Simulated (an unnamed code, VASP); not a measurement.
# Cross-check of CaRhO3 between VASP and the unnamed code

Wanted: the spread between two codes on one cell, functional and k mesh.

Main program and level: unnamed code; plane waves, with VASP 6.6.1 beside it; single point at PBE, DFT+U.

**1. The structure**

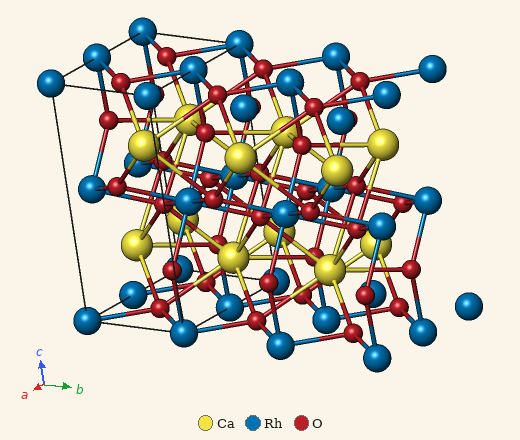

The cell as given, slightly off an axis (calcium yellow, rhodium blue, oxygen red). 1×3×1 cells are drawn. Bonds to atoms that aren't drawn are left out. Some periodic images of atoms are drawn too.

**2. VASP: single point, PBE, DFT+U**

A single point gives forces, pressure and levels at one fixed geometry, so differences don't come from the geometry; what else differs is listed under the comparison.

Lines of VASP's logs that name or quote its potential files are left out.

Contents of INCAR:

```
SYSTEM = CaRhO3
PREC = Normal
ENCUT = 480
EDIFF = 1E-06
NELM = 150
ISMEAR = -1
SIGMA = 0.05
LREAL = Auto
ALGO = Normal
GGA = PE
NBANDS = 106
ISPIN = 2
MAGMOM = 0 0 0 0 1 -1 1 -1 0 0 0 0 0 0 0 0 0 0 0 0
LDAU = .TRUE.
LDAUTYPE = 2
LDAUL = -1 2 -1
LDAUU = 0 2 0
LDAUJ = 0 0 0
LDAUPRINT = 1
LASPH = .TRUE.
LMAXMIX = 4
LORBIT = 11
LWAVE = .FALSE.
LCHARG = .FALSE.
KPAR = 4
AMIX = 0.2
BMIX = 1E-04
AMIX_MAG = 0.8
BMIX_MAG = 1E-04
```

Contents of POSCAR:

```
CaRhO3
1.0
    3.1131418206     -9.8019218718      0.0000000000
    3.1131418206      0.0000000000      0.0000000000
    1.5565709103     -4.9009609359      7.2975860801
Ca Rh O
4 4 12
Direct
    0.1248370300      0.2501629700      0.2500000000
    0.6248370300      0.2501629700      0.2500000000
    0.3751629700      0.7498370300      0.7500000000
    0.8751629700      0.7498370300      0.7500000000
    0.7500000000      0.0000000000      0.5000000000
    0.2500000000      0.0000000000      0.5000000000
    0.0000000000      0.0000000000      0.0000000000
    0.5000000000      0.0000000000      0.0000000000
    0.4505089500      0.9244910500      0.2500000000
    0.9505089500      0.9244910500      0.2500000000
    0.0494910500      0.0755089500      0.7500000000
    0.5494910500      0.0755089500      0.7500000000
    0.6495091250      0.6265886700      0.4478044100
    0.1495091250      0.6265886700      0.4478044100
    0.8504908750      0.3734113300      0.5521955900
    0.3504908750      0.3734113300      0.5521955900
    0.8473135350      0.6265886700      0.0521955900
    0.3473135350      0.6265886700      0.0521955900
    0.6526864650      0.3734113300      0.9478044100
    0.1526864650      0.3734113300      0.9478044100
```

Contents of KPOINTS:

```
Automatic mesh
0
Gamma
8 8 8
0 0 0
```

Potentials, in the order of the species: Ca_sv, Rh_pv and O (PBE family, release 64).

Run with:

```sh
$ mpirun -np 4 vasp_std
```

Numbers of over 12 decimals in the logs are rounded to 6 here.

What it wrote:

```text
[banner, memory and clock lines left out]
running    4 mpi-ranks, on    1 nodes
 distrk:  each k-point on    1 cores,    4 groups
 distr:  one band on    1 cores,    1 groups

 POSCAR found type information on POSCAR CaRhO
 POSCAR found :  3 types and      20 ions
 LDA part: xc-table for (Slater+PW92), standard interpolation
 POSCAR, INCAR and KPOINTS ok, starting setup
 FFT: planning ... GRIDC
 FFT: planning ... GRID_SOFT
 FFT: planning ... GRID
 WAVECAR not read
 entering main loop
       N       E                     dE             d eps       ncg     rms          rms(c)
DAV:   1     0.203802503758E+04    0.20380E+04   -0.92254E+04 41224   0.163E+03
DAV:   2     0.628161824359E+02   -0.19752E+04   -0.18825E+04 42588   0.512E+02
DAV:   3    -0.142805820026E+03   -0.20562E+03   -0.20199E+03 52572   0.156E+02
DAV:   4    -0.150217462689E+03   -0.74116E+01   -0.73771E+01 55048   0.280E+01
DAV:   5    -0.150637961655E+03   -0.42050E+00   -0.42017E+00 68440   0.501E+00    0.618E+01
DAV:   6    -0.122667840500E+03    0.27970E+02   -0.65344E+01 45248   0.353E+01    0.299E+01
DAV:   7    -0.123213426263E+03   -0.54559E+00   -0.10648E+01 44652   0.104E+01    0.274E+01
DAV:   8    -0.123306756433E+03   -0.93330E-01   -0.49415E-01 60096   0.264E+00    0.211E+01
DAV:   9    -0.123519922439E+03   -0.21317E+00   -0.28424E-01 45824   0.271E+00    0.890E+00
DAV:  10    -0.123551913761E+03   -0.31991E-01   -0.16517E-01 44216   0.219E+00    0.200E+00
DAV:  11    -0.123555490173E+03   -0.35764E-02   -0.26062E-02 47136   0.690E-01    0.119E+00
DAV:  12    -0.123556679380E+03   -0.11892E-02   -0.50174E-03 47216   0.280E-01    0.484E-01
DAV:  13    -0.123556492365E+03    0.18701E-03   -0.32897E-03 46128   0.263E-01    0.199E-01
DAV:  14    -0.123556608405E+03   -0.11604E-03   -0.79605E-04 46064   0.110E-01    0.126E-01
DAV:  15    -0.123556640556E+03   -0.32152E-04   -0.33522E-04 48104   0.731E-02    0.853E-02
DAV:  16    -0.123556668036E+03   -0.27480E-04   -0.81435E-05 46904   0.344E-02    0.552E-02
DAV:  17    -0.123556668496E+03   -0.46019E-06   -0.29948E-05 45840   0.249E-02    0.323E-02
DAV:  18    -0.123556670064E+03   -0.15674E-05   -0.95108E-06 44736   0.138E-02    0.164E-02
DAV:  19    -0.123556670155E+03   -0.91437E-07   -0.13315E-06 26296   0.499E-03
   1 F= -.12355667E+03 E0= -.12352774E+03  d E =-.578532E-01  mag=     0.0000
```

Parts of OUTCAR (step 2):

```text
ion  position               nearest neighbor table
   1  0.125  0.250  0.250-  10 2.31  10 2.31  18 2.44  18 2.44  14 2.44  14 2.44  20 2.51  15 2.51
                             8 3.06   6 3.06
   2  0.625  0.250  0.250-   9 2.31   9 2.31  17 2.44  17 2.44  13 2.44  13 2.44  19 2.51  16 2.51
                             7 3.06   5 3.06
   3  0.375  0.750  0.750-  12 2.31  12 2.31  20 2.44  20 2.44  16 2.44  16 2.44  18 2.51  13 2.51
                             6 3.06   7 3.06
   4  0.875  0.750  0.750-  11 2.31  11 2.31  19 2.44  19 2.44  15 2.44  15 2.44  17 2.51  14 2.51
                             5 3.06   8 3.06
   5  0.750  0.000  0.500-  10 1.97  12 1.97  13 2.03  13 2.03  15 2.03  15 2.03   4 3.06   2 3.06

  LATTYP: Found a body centered orthorhombic cell.
 ALAT       =     3.1131418206
 B/A-ratio  =     3.1485625894
 C/A-ratio  =     4.6882451881

 Subroutine GETGRP returns: Found  8 space group operations
 (whereof  4 operations were pure point group operations)

The static configuration has the point symmetry C_2h.
 The point group associated with its full space group is D_2h.

 Found     95 irreducible k-points:

   k-points           NKPTS =     95   k-points in BZ     NKDIM =     95   number of bands    NBANDS=    106

   dimension x,y,z NGX =    56 NGY =   18 NGZ =   48
   dimension x,y,z NGXF=   112 NGYF=   36 NGZF=   96

   ENCUT  =  480.0 eV  35.28 Ry    5.94 a.u.  18.37  5.56 15.95*2*pi/ulx,y,z

   NELECT =     172.0000    total number of electrons

 k-points in reciprocal lattice and weights: Automatic mesh
   0.00000000  0.00000000  0.00000000       0.002
   0.12500000  0.00000000  0.00000000       0.008
   0.25000000  0.00000000  0.00000000       0.008
   0.37500000  0.00000000  0.00000000       0.008
   0.50000000  0.00000000  0.00000000       0.004
   0.00000000  0.12500000  0.00000000       0.008
   0.12500000  0.12500000  0.00000000       0.008
   0.25000000  0.12500000  0.00000000       0.016
   0.37500000  0.12500000  0.00000000       0.016
[...]
0.37500000 -0.12500000  0.12500000       0.016
[...]
k-point     2 :       0.1250    0.0000    0.0000
  band No.  band energies     occupation
    ...
     81       4.1666      1.00000
     82       4.5719      1.00000
     83       4.9125      0.99991
     84       5.0128      0.99932
     85       5.0879      0.99697
     86       5.4130      0.33006
     87       5.4726      0.12998
     88       5.8903      0.00004
     89       7.6207      0.00000
     90       8.0969      0.00000
    ...

 k-point     3 :       0.2500    0.0000    0.0000
  band No.  band energies     occupation
    ...
     81       4.1299      1.00000
     82       4.4577      1.00000
     83       4.9986      0.99949
     84       5.0360      0.99892
     85       5.1643      0.98614
     86       5.4447      0.20727
     87       5.4858      0.10304
     88       5.8825      0.00004
     89       7.5945      0.00000
     90       7.9121      0.00000
    ...

 k-point     4 :       0.3750    0.0000    0.0000
  band No.  band energies     occupation
    ...
     81       4.1038      1.00000
     82       4.3275      1.00000
     83       5.0443      0.99873
     84       5.0807      0.99737
     85       5.2287      0.95155
     86       5.4810      0.11215
     87       5.4989      0.08120
     88       5.8730      0.00005
     89       7.5764      0.00000
     90       7.7664      0.00000
    ...

 k-point     5 :       0.5000    0.0000    0.0000
  band No.  band energies     occupation
    ...
     81       4.1071      1.00000
     82       4.2419      1.00000
     83       5.0538      0.99846
     84       5.1047      0.99576
     85       5.2535      0.92286
     86       5.4968      0.08438
     87       5.5052      0.07223
     88       5.8685      0.00005
     89       7.5761      0.00000
     90       7.7043      0.00000
    ...

 k-point     6 :       0.0000    0.1250    0.0000
  band No.  band energies     occupation
    ...
     83       4.7757      0.99999
     84       4.8892      0.99994
     85       5.1684      0.98499
     86       5.2931      0.84422
     87       5.3471      0.64802
     88       5.8723      0.00005
     89       7.5910      0.00000
     90       8.0225      0.00000
     91       8.0916      0.00000
     92       8.2003      0.00000
    ...

 spin component 2
 k-point     1 :       0.0000    0.0000    0.0000
  band No.  band energies     occupation
    ...
     81       4.1945      1.00000
     82       4.6229      1.00000
     83       4.8673      0.99996
     84       5.0037      0.99943
     85       5.0489      0.99860
     86       5.4014      0.38324
     87       5.4670      0.14329
     88       5.8930      0.00003
     89       7.6327      0.00000
     90       8.1924      0.00000
    ...

  Total        6.3165181      6.1779657      4.3880008      0.0000000      0.0000000      0.0000000
  in kB       45.4463449     44.4494819     31.5709693      0.0000000      0.0000000      0.0000000
  external PRESSURE =      40.4889320 kB  Pullay stress =       0.0000000 kB

  energy-cutoff  :      480.00
  volume of cell :      222.68
      direct lattice vectors                 reciprocal lattice vectors
     3.113141821 -9.801921872  0.000000000     0.000000000 -0.102020809 -0.068515807
     3.113141821  0.000000000  0.000000000     0.321218903  0.102020809  0.000000000
     1.556570910 -4.900960936  7.297586080     0.000000000  0.000000000  0.137031614

 POSITION                                       TOTAL-FORCE (eV/Angst)
 -----------------------------------------------------------------------------------
      1.55657     -2.44888      1.82440        -0.000000     -0.033032      0.000000
      3.11314     -7.34984      1.82440        -0.000000     -0.033032      0.000000
      4.66971     -7.35304      5.47319        -0.000000     -0.016799      0.000000
      6.22628    -12.25400      5.47319        -0.000000     -0.016799      0.000000
      3.11314     -9.80192      3.64879        -0.000000      0.023737     -0.011322
      1.55657     -4.90096      3.64879        -0.000000      0.023737     -0.011322
      0.00000      0.00000      0.00000         0.000000      0.023737      0.011322
      1.55657     -4.90096      0.00000         0.000000      0.023737      0.011322
      4.66971     -5.64109      1.82440        -0.000000     -0.014517      0.000000
      6.22628    -10.54205      1.82440        -0.000000     -0.014517      0.000000
      1.55657     -4.16083      5.47319         0.000000      0.110047      0.000000
      3.11314     -9.06179      5.47319         0.000000      0.110047      0.000000
      4.66971     -8.56111      3.26789        -0.000000      0.148232     -0.061741
      3.11314     -3.66015      3.26789        -0.000000      0.148232     -0.061741
      4.66971    -11.04273      4.02969        -0.000000     -0.194819     -0.016088
      3.11314     -6.14177      4.02969        -0.000000     -0.194819     -0.016088
      4.66971     -8.56111      0.38090         0.000000      0.148232      0.061741
      3.11314     -3.66015      0.38090         0.000000      0.148232      0.061741
      4.66971    -11.04273      6.91668         0.000000     -0.194819      0.016088
      3.11314     -6.14177      6.91668         0.000000     -0.194819      0.016088
 -----------------------------------------------------------------------------------
    total drift:                                0.000005     -0.000107     -0.000002

  FREE ENERGIE OF THE ION-ELECTRON SYSTEM (eV)
  ---------------------------------------------------
  free  energy   TOTEN  =      -123.5566701553 eV

  energy  without entropy=     -123.4988169642  energy(sigma->0) =     -123.52774356

 total charge
# of ion       s       p       d       tot
------------------------------------------
    1        2.032   5.874   0.290   8.197
    2        2.032   5.874   0.290   8.197
    3        2.032   5.874   0.291   8.197
    4        2.032   5.874   0.291   8.197
    5        0.378   6.385   6.908  13.670
    6        0.378   6.385   6.908  13.670
    7        0.378   6.385   6.908  13.670
    8        0.378   6.385   6.908  13.670
    9        1.569   3.447   0.000   5.016
   10        1.569   3.447   0.000   5.016
   11        1.568   3.453   0.000   5.020
   12        1.568   3.453   0.000   5.020
   13        1.567   3.419   0.000   4.985
   14        1.567   3.419   0.000   4.985
   15        1.567   3.421   0.000   4.987
   16        1.567   3.421   0.000   4.987
   17        1.567   3.419   0.000   4.985
   18        1.567   3.419   0.000   4.985
   19        1.567   3.421   0.000   4.987
   20        1.567   3.421   0.000   4.987
--------------------------------------------------
tot         28.445  90.192  28.796 147.432

 magnetization (x)
# of ion       s       p       d       tot
------------------------------------------
    1        0.003   0.003   0.004   0.009
    2       -0.003  -0.003  -0.004  -0.009
    3        0.000   0.000   0.000   0.000
    4        0.000   0.000   0.000   0.000
    5        0.002   0.002   0.549   0.553
    6       -0.002  -0.002  -0.549  -0.553
    7        0.002   0.002   0.549   0.553
    8       -0.002  -0.002  -0.549  -0.553
    9       -0.003  -0.152   0.000  -0.155
   10        0.003   0.152   0.000   0.155
   11        0.000   0.000   0.000   0.000
   12        0.000   0.000   0.000   0.000
   13        0.001   0.092   0.000   0.094
   14       -0.001  -0.092   0.000  -0.094
   15        0.001   0.072   0.000   0.073
   16       -0.001  -0.072   0.000  -0.073
   17        0.001   0.092   0.000   0.094
   18       -0.001  -0.092   0.000  -0.094
   19       -0.001  -0.072   0.000  -0.073
   20        0.001   0.072   0.000   0.073
--------------------------------------------------
tot          0.000   0.000   0.000   0.000
```

The run ends at a pressure of 4.05 GPa, with forces up to 0.20 eV/Å.

(Continued in part 2 of 2.)

[Lines on the potential files, build, host, timing and source positions are cut from VASP's logs without a mark.]

[Logs are printed without paths, hosts, clocks, repeated set-up lines and the standing remarks that a program may print on its own settings, such as how far it seeks lower states.]

[Hosts, paths, dates, database ids (printed as entryN), source tags and the programs' standing remarks are cut or masked in the printed files.]
